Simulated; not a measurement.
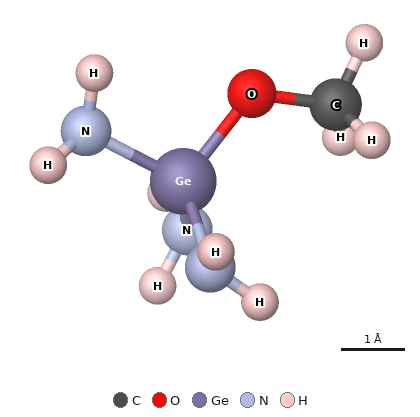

Figure 1. The starting structure (ball-and-stick view, seen at a tilt). Sticks mark near contacts.

# Molecular dynamics of CH₉GeN₃O (part 1 of 4)

The run: molecular dynamics of CH₉GeN₃O, SMILES C[O][Ge]([NH2])([NH2])[NH2]. Method and program: RKS PBE-d3bjatm/6-31G*.

The geometry comes from this level: PBE0-D4/def2-TZVP.

## Log
```
Functional definition: PBE
  name "PBE"
  cite "Perdew, Burke & Ernzerhof, Phys. Rev. Lett. 77, 3865 (1996) doi:10.1103/PhysRevLett.77.3865"
  parent pbe
  parameter kappa = 0.804
  parameter beta = 0.06672455060314922
  exchange = pbe_x(kappa = kappa, mu = beta*pi^2/3)
  correlation = pbe_c(beta = beta)
1609 factors; their error is unknown
mean field evaluation 1: about -64170.6488 eV, gradient 1.1e2 eV
mean field evaluation 2: about -64121.8658 eV, gradient 1.8e2 eV
mean field evaluation 4: about -64194.3743 eV, gradient 1.4e1 eV
mean field evaluation 8: about -64194.7048 eV, gradient 1.5e-1 eV
mean field evaluation 16: about -64194.6423 eV, gradient 4.0e-4 eV
mean field -64194.64233178 eV, -2359.1095930015 hartree, gradient 3.6e-5 eV, S^2 0.000000; 0 other end points of the search recorded, 0 dependent functions left out
the calculation of the forces begins
reference -64194.64236965 eV, -2359.1095943930 hartree; 38, 38 occupied and 90, 90 virtual orbitals, 1609 factors
md step     0: t =     0.00 fs  T =   466.7 K  F+E_penalty+E_count = -64194.95774338 eV  E_kin = 0.904820 eV  (30 SCF iters)
these checks for a lower state are left out or cut short: starts, cluster_reference, orbital_swaps, neighbouring_geometries, increment
1609 factors; their error is unknown
mean field -64194.62320973 eV, -2359.1088902793 hartree, gradient 1.2e-5 eV, S^2 0.000000; 0 other end points of the search recorded, 0 dependent functions left out
the calculation of the forces begins
reference -64194.62324753 eV, -2359.1088916682 hartree; 38, 38 occupied and 90, 90 virtual orbitals, 1609 factors
md step     1: t =     0.50 fs  T =   463.4 K  F+E_penalty+E_count = -64194.93803954 eV  E_kin = 0.898566 eV  (31 SCF iters)
[... from here on the SCF iterations and repeated set-up lines of each step are left out, up to the last step ...]
md step     2: t =     1.00 fs  T =   396.5 K  F+E_penalty+E_count = -64194.85447204 eV  E_kin = 0.768739 eV  (31 SCF iters)
md step     3: t =     1.50 fs  T =   346.0 K  F+E_penalty+E_count = -64194.74469599 eV  E_kin = 0.670870 eV  (31 SCF iters)
md step     4: t =     2.00 fs  T =   296.2 K  F+E_penalty+E_count = -64194.63863882 eV  E_kin = 0.574390 eV  (31 SCF iters)
md step     5: t =     2.50 fs  T =   280.2 K  F+E_penalty+E_count = -64194.56193876 eV  E_kin = 0.543315 eV  (31 SCF iters)
md step     6: t =     3.00 fs  T =   261.1 K  F+E_penalty+E_count = -64194.52775264 eV  E_kin = 0.506225 eV  (31 SCF iters)
md step     7: t =     3.50 fs  T =   262.5 K  F+E_penalty+E_count = -64194.53368934 eV  E_kin = 0.508939 eV  (31 SCF iters)
md step     8: t =     4.00 fs  T =   268.5 K  F+E_penalty+E_count = -64194.56809177 eV  E_kin = 0.520680 eV  (31 SCF iters)
md step     9: t =     4.50 fs  T =   290.4 K  F+E_penalty+E_count = -64194.61714329 eV  E_kin = 0.562980 eV  (31 SCF iters)
md step    10: t =     5.00 fs  T =   294.0 K  F+E_penalty+E_count = -64194.66198945 eV  E_kin = 0.570003 eV  (31 SCF iters)
md step    11: t =     5.50 fs  T =   308.4 K  F+E_penalty+E_count = -64194.68265311 eV  E_kin = 0.598022 eV  (31 SCF iters)
md step    12: t =     6.00 fs  T =   301.4 K  F+E_penalty+E_count = -64194.66186957 eV  E_kin = 0.584425 eV  (31 SCF iters)
md step    13: t =     6.50 fs  T =   252.6 K  F+E_penalty+E_count = -64194.59214787 eV  E_kin = 0.489767 eV  (31 SCF iters)
md step    14: t =     7.00 fs  T =   208.1 K  F+E_penalty+E_count = -64194.49713626 eV  E_kin = 0.403419 eV  (31 SCF iters)
md step    15: t =     7.50 fs  T =   187.5 K  F+E_penalty+E_count = -64194.43003112 eV  E_kin = 0.363515 eV  (31 SCF iters)
md step    16: t =     8.00 fs  T =   192.1 K  F+E_penalty+E_count = -64194.43826294 eV  E_kin = 0.372478 eV  (32 SCF iters)
md step    17: t =     8.50 fs  T =   231.2 K  F+E_penalty+E_count = -64194.51878323 eV  E_kin = 0.448190 eV  (31 SCF iters)
md step    18: t =     9.00 fs  T =   274.8 K  F+E_penalty+E_count = -64194.62272236 eV  E_kin = 0.532863 eV  (31 SCF iters)
md step    19: t =     9.50 fs  T =   302.6 K  F+E_penalty+E_count = -64194.70891439 eV  E_kin = 0.586682 eV  (31 SCF iters)
md step    20: t =    10.00 fs  T =   338.4 K  F+E_penalty+E_count = -64194.75422164 eV  E_kin = 0.656122 eV  (31 SCF iters)
md step    21: t =    10.50 fs  T =   357.8 K  F+E_penalty+E_count = -64194.75788144 eV  E_kin = 0.693798 eV  (31 SCF iters)
md step    22: t =    11.00 fs  T =   340.9 K  F+E_penalty+E_count = -64194.72971418 eV  E_kin = 0.660907 eV  (32 SCF iters)
md step    23: t =    11.50 fs  T =   323.5 K  F+E_penalty+E_count = -64194.68389917 eV  E_kin = 0.627311 eV  (32 SCF iters)
md step    24: t =    12.00 fs  T =   279.6 K  F+E_penalty+E_count = -64194.63506622 eV  E_kin = 0.542181 eV  (32 SCF iters)
md step    25: t =    12.50 fs  T =   262.4 K  F+E_penalty+E_count = -64194.59616566 eV  E_kin = 0.508787 eV  (32 SCF iters)
md step    26: t =    13.00 fs  T =   251.5 K  F+E_penalty+E_count = -64194.56966076 eV  E_kin = 0.487572 eV  (32 SCF iters)
md step    27: t =    13.50 fs  T =   254.5 K  F+E_penalty+E_count = -64194.55998847 eV  E_kin = 0.493449 eV  (32 SCF iters)
md step    28: t =    14.00 fs  T =   262.6 K  F+E_penalty+E_count = -64194.57444210 eV  E_kin = 0.509171 eV  (31 SCF iters)
md step    29: t =    14.50 fs  T =   304.6 K  F+E_penalty+E_count = -64194.61397390 eV  E_kin = 0.590590 eV  (32 SCF iters)
md step    30: t =    15.00 fs  T =   349.8 K  F+E_penalty+E_count = -64194.65804919 eV  E_kin = 0.678309 eV  (32 SCF iters)
md step    31: t =    15.50 fs  T =   359.7 K  F+E_penalty+E_count = -64194.67817659 eV  E_kin = 0.697403 eV  (32 SCF iters)
md step    32: t =    16.00 fs  T =   362.1 K  F+E_penalty+E_count = -64194.64980394 eV  E_kin = 0.702110 eV  (32 SCF iters)
md step    33: t =    16.50 fs  T =   307.8 K  F+E_penalty+E_count = -64194.56971972 eV  E_kin = 0.596888 eV  (32 SCF iters)
md step    34: t =    17.00 fs  T =   272.1 K  F+E_penalty+E_count = -64194.47539269 eV  E_kin = 0.527528 eV  (32 SCF iters)
md step    35: t =    17.50 fs  T =   231.9 K  F+E_penalty+E_count = -64194.41592729 eV  E_kin = 0.449706 eV  (32 SCF iters)
md step    36: t =    18.00 fs  T =   231.6 K  F+E_penalty+E_count = -64194.41177390 eV  E_kin = 0.449067 eV  (32 SCF iters)
md step    37: t =    18.50 fs  T =   252.4 K  F+E_penalty+E_count = -64194.44492068 eV  E_kin = 0.489416 eV  (31 SCF iters)
md step    38: t =    19.00 fs  T =   274.6 K  F+E_penalty+E_count = -64194.48324325 eV  E_kin = 0.532349 eV  (32 SCF iters)
md step    39: t =    19.50 fs  T =   300.2 K  F+E_penalty+E_count = -64194.50036775 eV  E_kin = 0.581988 eV  (32 SCF iters)
md step    40: t =    20.00 fs  T =   306.2 K  F+E_penalty+E_count = -64194.48298517 eV  E_kin = 0.593745 eV  (31 SCF iters)
md step    41: t =    20.50 fs  T =   310.5 K  F+E_penalty+E_count = -64194.44007643 eV  E_kin = 0.601961 eV  (32 SCF iters)
md step    42: t =    21.00 fs  T =   274.8 K  F+E_penalty+E_count = -64194.38807690 eV  E_kin = 0.532876 eV  (31 SCF iters)
md step    43: t =    21.50 fs  T =   245.1 K  F+E_penalty+E_count = -64194.34769880 eV  E_kin = 0.475218 eV  (31 SCF iters)
md step    44: t =    22.00 fs  T =   236.1 K  F+E_penalty+E_count = -64194.32786853 eV  E_kin = 0.457842 eV  (32 SCF iters)
md step    45: t =    22.50 fs  T =   240.2 K  F+E_penalty+E_count = -64194.32889968 eV  E_kin = 0.465772 eV  (31 SCF iters)
md step    46: t =    23.00 fs  T =   256.2 K  F+E_penalty+E_count = -64194.35174789 eV  E_kin = 0.496703 eV  (32 SCF iters)
md step    47: t =    23.50 fs  T =   280.7 K  F+E_penalty+E_count = -64194.39114386 eV  E_kin = 0.544306 eV  (32 SCF iters)
md step    48: t =    24.00 fs  T =   307.9 K  F+E_penalty+E_count = -64194.44094215 eV  E_kin = 0.597077 eV  (31 SCF iters)
md step    49: t =    24.50 fs  T =   337.6 K  F+E_penalty+E_count = -64194.49522924 eV  E_kin = 0.654596 eV  (32 SCF iters)
these checks for a lower state are left out or cut short: starts, cluster_reference, orbital_swaps, neighbouring_geometries, increment
1609 factors; their error is unknown
mean field -64194.22532322 eV, -2359.0942682194 hartree, gradient 1.7e-5 eV, S^2 0.000000; 0 other end points of the search recorded, 0 dependent functions left out
the calculation of the forces begins
reference -64194.22535984 eV, -2359.0942695655 hartree; 38, 38 occupied and 90, 90 virtual orbitals, 1609 factors
1609 factors; their error is unknown
mean field evaluation 416: about -64194.2253 eV, gradient 2.5e-5 eV
mean field -64194.22532322 eV, -2359.0942682195 hartree, gradient 2.5e-5 eV, S^2 0.000000; 1 other end points of the search recorded, 0 dependent functions left out
the calculation of the forces begins
reference -64194.22535984 eV, -2359.0942695655 hartree; 38, 38 occupied and 90, 90 virtual orbitals, 1609 factors
md step    50: t =    25.00 fs  T =   355.9 K  F+E_penalty+E_count = -64194.53378483 eV  E_kin = 0.690099 eV  (32 SCF iters)
```

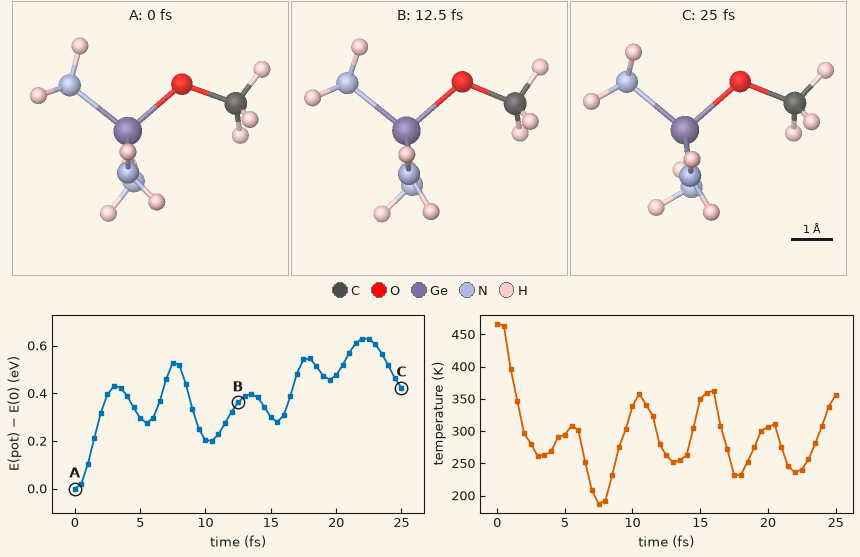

Figure 2. Frames of the molecular dynamics (ball-and-stick, seen at a tilt) above the curves, on which the letters mark them. The trajectory kept here has 51 frames over 25 fs. The temperature starts at 467 K, ranges from 187 to 467 K and averages 286 K over the second half. The potential energy ends 0.424 eV above its first value. After an unweighted best fit of the last frame on the first, the root-mean-square displacement is 0.22 Å, and H12 has moved furthest (0.45 Å).

```
Total energy: -64194.53382146 eV, -2359.1056053208 hartree
Atom 0 at    -0.262734    -1.738732     1.404103 Å, force     2.032299    -0.366197     0.137166 eV/Å
Atom 1 at     0.612987    -0.604914     1.162592 Å, force    -0.387996    -0.336119     0.492745 eV/Å
Atom 2 at     0.244757     0.444804    -0.275793 Å, force    -1.601719    -0.596449     0.126502 eV/Å
Atom 3 at    -0.097857    -0.625873    -1.838287 Å, force     1.927917     0.183850     0.230705 eV/Å
Atom 4 at     1.752309     1.533095    -0.218112 Å, force    -0.302379     1.424707     0.053235 eV/Å
Atom 5 at    -1.466581     1.272348    -0.208922 Å, force     0.491586    -0.397552    -0.634251 eV/Å
Atom 6 at     0.151772    -2.435358     2.205560 Å, force     0.128882     0.814189    -0.782602 eV/Å
Atom 7 at    -0.339859    -2.275924     0.472590 Å, force    -0.195283    -0.811068    -0.603819 eV/Å
Atom 8 at    -1.245022    -1.515661     1.734201 Å, force    -1.504323     0.925738     0.430114 eV/Å
Atom 9 at     0.843313    -1.018562    -2.156374 Å, force    -1.064357     0.171159     0.615434 eV/Å
Atom 10 at    -0.203091     0.132290    -2.519986 Å, force    -0.474415     0.188124    -0.455005 eV/Å
Atom 11 at     1.579917     2.386272    -0.815019 Å, force     0.127069    -0.858446     0.348738 eV/Å
Atom 12 at     1.795095     1.939048     0.748051 Å, force     0.097849    -0.510891    -0.513198 eV/Å
Atom 13 at    -1.722087     1.879312     0.576839 Å, force    -0.083469    -0.381127    -0.191395 eV/Å
Atom 14 at    -2.252347     0.730634    -0.641578 Å, force     0.808339     0.550080     0.745632 eV/Å
Dipole moment:    -0.241922     0.342893    -0.106281 e Å
```

## Trajectory as extended XYZ (Å, eV, eV/Å), 51 frames, from step=0 to step=50
```
15
Properties=species:S:1:pos:R:3:forces:R:3 step=0 time_fs=0.0 energy=-64194.95774 temperature=466.7
C    -0.3023   -1.6838    1.3892   -0.1294  -0.0515  -0.0957
O     0.5707   -0.6202    1.0969    0.6601   0.0275   0.5463
Ge    0.2369    0.4334   -0.2957   -0.1554   0.1489  -0.1633
N     0.0641   -0.6553   -1.7498   -0.4325  -0.3741   0.1384
N     1.6725    1.5483   -0.2247    0.3581  -0.2122  -0.3379
N    -1.3284    1.3713   -0.2898    0.0529   0.3121  -0.4769
H     0.1488   -2.2865    2.1815    0.1593  -0.2119   0.2835
H    -0.4765   -2.3278    0.5194   -0.0768  -0.2458  -0.2900
H    -1.2761   -1.3256    1.7491   -0.3677   0.1027   0.1340
H     0.9043   -1.1652   -1.9843    0.4890  -0.2168  -0.0665
H    -0.2686   -0.1780   -2.5760   -0.1578   0.3160  -0.4212
H     1.5025    2.5013   -0.5085   -0.1793   0.4991  -0.1488
H     2.1554    1.5266    0.6617    0.2178  -0.0419   0.5021
H    -1.4638    1.9919    0.4944   -0.0129   0.2906   0.4600
H    -2.1614    0.8187   -0.4340   -0.4254  -0.3428  -0.0639
15
Properties=species:S:1:pos:R:3:forces:R:3 step=1 time_fs=0.5 energy=-64194.93804 temperature=463.4
C    -0.2993   -1.6857    1.3851    0.0874  -0.1147   0.3026
O     0.5706   -0.6198    1.1027    0.7215   0.1029   0.3385
Ge    0.2368    0.4334   -0.2957   -0.0864   0.1020  -0.0939
N     0.0632   -0.6539   -1.7532   -0.6539  -0.1797   0.0885
N     1.6735    1.5498   -0.2256    0.5431  -0.6451   0.0489
N    -1.3287    1.3676   -0.2896   -0.6296   0.9112   0.4562
H     0.1450   -2.2772    2.1976    0.1389  -0.2052   0.0613
H    -0.4862   -2.3307    0.5237   -0.0160  -0.3172  -0.3911
H    -1.2577   -1.3253    1.7551   -0.7042   0.2061   0.1769
H     0.8969   -1.1647   -1.9894    0.6763  -0.3307  -0.0958
H    -0.2653   -0.1712   -2.5817   -0.1226   0.2594  -0.2952
H     1.5119    2.4929   -0.5145   -0.2682   0.9112  -0.3011
H     2.1506    1.5369    0.6709    0.0882  -0.0582   0.2689
H    -1.4714    2.0198    0.5143    0.1417  -0.6811  -0.6673
H    -2.1736    0.8095   -0.4468    0.0838   0.0391   0.1024
15
Properties=species:S:1:pos:R:3:forces:R:3 step=2 time_fs=1.0 energy=-64194.85447 temperature=396.5
C    -0.2965   -1.6879    1.3813    0.2812  -0.1626   0.6844
O     0.5704   -0.6192    1.1088    0.7783   0.1664   0.1392
Ge    0.2368    0.4334   -0.2956   -0.0255   0.0548  -0.0347
N     0.0620   -0.6526   -1.7566   -0.8262  -0.0103   0.0280
N     1.6750    1.5509   -0.2265    0.6892  -0.9773   0.3914
N    -1.3291    1.3640   -0.2896   -1.2271   1.3104   1.0752
H     0.1410   -2.2691    2.2131    0.1195  -0.1966  -0.1553
H    -0.4953   -2.3340    0.5280    0.0379  -0.3806  -0.4856
H    -1.2411   -1.3247    1.7605   -1.0066   0.2951   0.2168
H     0.8902   -1.1656   -1.9936    0.8097  -0.4129  -0.1173
H    -0.2631   -0.1653   -2.5881   -0.0799   0.1962  -0.1609
H     1.5207    2.4863   -0.5221   -0.3282   1.2161  -0.4180
H     2.1463    1.5461    0.6798   -0.0309  -0.0670   0.0454
H    -1.4791    2.0454    0.5319    0.2570  -1.4154  -1.4713
H    -2.1859    0.8004   -0.4598    0.5515   0.3836   0.2627
15
Properties=species:S:1:pos:R:3:forces:R:3 step=3 time_fs=1.5 energy=-64194.74470 temperature=346.0
C    -0.2939   -1.6904    1.3778    0.4003  -0.1818   1.0655
O     0.5699   -0.6184    1.1149    0.8280   0.2046  -0.0421
Ge    0.2368    0.4333   -0.2954    0.0297   0.0181   0.0053
N     0.0604   -0.6513   -1.7600   -0.9662   0.1578  -0.1048
N     1.6767    1.5520   -0.2275    0.7786  -1.1421   0.6448
N    -1.3294    1.3605   -0.2895   -1.6979   1.5516   1.4424
H     0.1366   -2.2632    2.2275    0.1031  -0.1797  -0.3663
H    -0.5050   -2.3377    0.5323    0.0902  -0.4311  -0.5739
H    -1.2273   -1.3236    1.7659   -1.2258   0.3533   0.2360
H     0.8841   -1.1681   -1.9972    0.8811  -0.4567  -0.1304
H    -0.2628   -0.1597   -2.5964   -0.0048   0.0924   0.0401
H     1.5283    2.4827   -0.5315   -0.3541   1.3461  -0.4764
H     2.1424    1.5551    0.6875   -0.1287  -0.0701  -0.1460
H    -1.4852    2.0667    0.5458    0.3304  -1.9270  -1.9989
H    -2.1969    0.7920   -0.4720    0.9359   0.6648   0.4046
15
Properties=species:S:1:pos:R:3:forces:R:3 step=4 time_fs=2.0 energy=-64194.63864 temperature=296.2
C    -0.2913   -1.6927    1.3746    0.4268  -0.2011   1.4248
O     0.5691   -0.6174    1.1207    0.8800   0.2306  -0.2057
Ge    0.2368    0.4332   -0.2950    0.0807  -0.0043   0.0229
N     0.0586   -0.6499   -1.7630   -1.0457   0.2941  -0.2883
N     1.6785    1.5533   -0.2285    0.8309  -1.1181   0.8326
N    -1.3300    1.3572   -0.2893   -2.0148   1.7017   1.6465
H     0.1322   -2.2580    2.2421    0.0840  -0.1568  -0.5821
H    -0.5156   -2.3418    0.5355    0.1500  -0.4472  -0.6139
H    -1.2164   -1.3213    1.7717   -1.3568   0.3757   0.2277
H     0.8788   -1.1718   -2.0015    0.8840  -0.4573  -0.1215
H    -0.2628   -0.1544   -2.6059    0.0787  -0.0248   0.2717
H     1.5349    2.4828   -0.5428   -0.3465   1.2777  -0.4634
H     2.1382    1.5644    0.6956   -0.2238  -0.0673  -0.3413
H    -1.4894    2.0831    0.5556    0.3690  -2.2671  -2.3277
H    -2.2052    0.7851   -0.4828    1.2033   0.8641   0.5178
15
Properties=species:S:1:pos:R:3:forces:R:3 step=5 time_fs=2.5 energy=-64194.56194 temperature=280.2
C    -0.2888   -1.6946    1.3720    0.3716  -0.2213   1.7285
O     0.5680   -0.6162    1.1264    0.9357   0.2624  -0.3601
Ge    0.2367    0.4333   -0.2944    0.1199  -0.0236   0.0221
N     0.0560   -0.6486   -1.7660   -0.9752   0.3245  -0.4830
N     1.6807    1.5541   -0.2294    0.8398  -0.8663   0.9227
N    -1.3311    1.3540   -0.2888   -2.1803   1.7780   1.7246
H     0.1272   -2.2517    2.2566    0.0733  -0.1479  -0.7773
H    -0.5249   -2.3463    0.5371    0.2130  -0.4246  -0.5955
H    -1.2079   -1.3179    1.7772   -1.4213   0.3669   0.1900
H     0.8755   -1.1775   -2.0068    0.7492  -0.3676  -0.0715
H    -0.2627   -0.1493   -2.6151    0.1506  -0.1257   0.4767
H     1.5407    2.4870   -0.5555   -0.3034   0.9749  -0.3588
H     2.1326    1.5731    0.7043   -0.3065  -0.0574  -0.5275
H    -1.4911    2.0939    0.5599    0.3709  -2.4607  -2.4941
H    -2.2110    0.7806   -0.4928    1.3628   0.9883   0.6033
```

The run behind this (15 atoms in its input) took 78 s on 4 threads of Arm Neoverse V2. Launch command: `dft run in.yaml --threads 4 --pin off --events-out ev --progress --plain --max-ram 11315MiB`. The host was shared with other jobs. The program was a development build.
